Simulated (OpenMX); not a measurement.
```
I K
1.0
     0.00000    4.29120    4.29120
     0.00000   -4.29120    4.29120
     4.29120    0.00000    0.00000
I K
2 2
Cartesian
  2.1775 2.1142 2.1142
  2.1775 2.1142 6.4054
  0.0077 -4.2361 4.3324
  0.0077 0.0551 4.3324
```

Space group P1; a structure from a database of computed crystals, not necessarily the ambient phase; changed on purpose from its base cell (atoms moved at random by about 0.05 A).

Computed with Kohn-Sham DFT of a periodic cell, PBE, OpenMX 2013 PBE set in OpenMX.

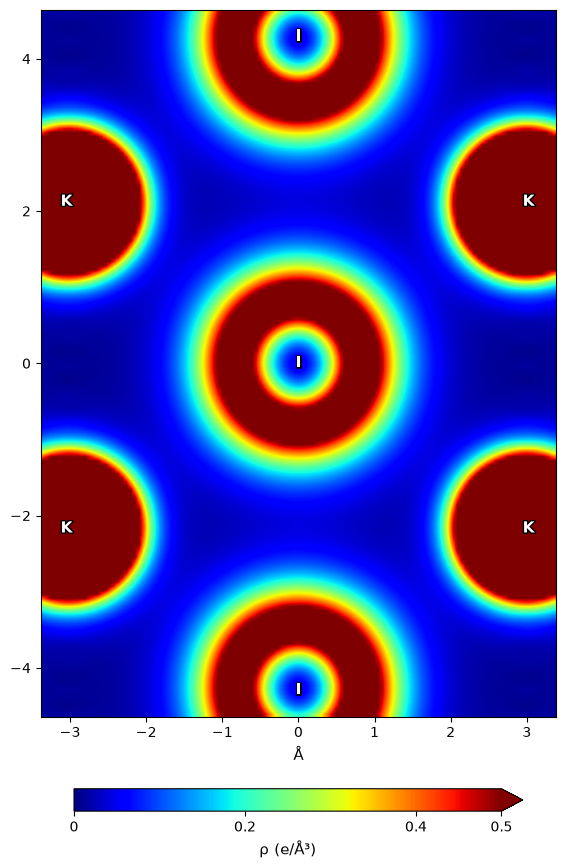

KI. Valence pseudo-density on the (100) plane of the standardised cell.

In a pseudopotential calculation such maps are meaningful between the atoms, not at the nuclei.

Question: What does the map show?

Answer: The plane passes through I and K nuclei.
K–I (3.71 Å): ρ is about 0.06 e/Å³ halfway, with its minimum of 0.05 e/Å³ about 1.6 Å from K.
K–I (3.72 Å): ρ is about 0.06 e/Å³ halfway, with its minimum of 0.04 e/Å³ about 1.6 Å from K.
Between the atoms the lowest density in this plane is 0.007 e/Å³.

Question: Metal or insulator at this level of theory?

Answer: It is gapped, with a Kohn–Sham gap of 3.7 eV on the k-point mesh (the band edges may lie off the mesh, which would make the gap smaller).

Cost: the PBE single point behind this (2 atoms in its input) took 58 s of wall time on one thread of Arm Neoverse V2. Launch command: `openmx KI.dat -nt 1 > KI.std`. The host was shared, so the time is rough.
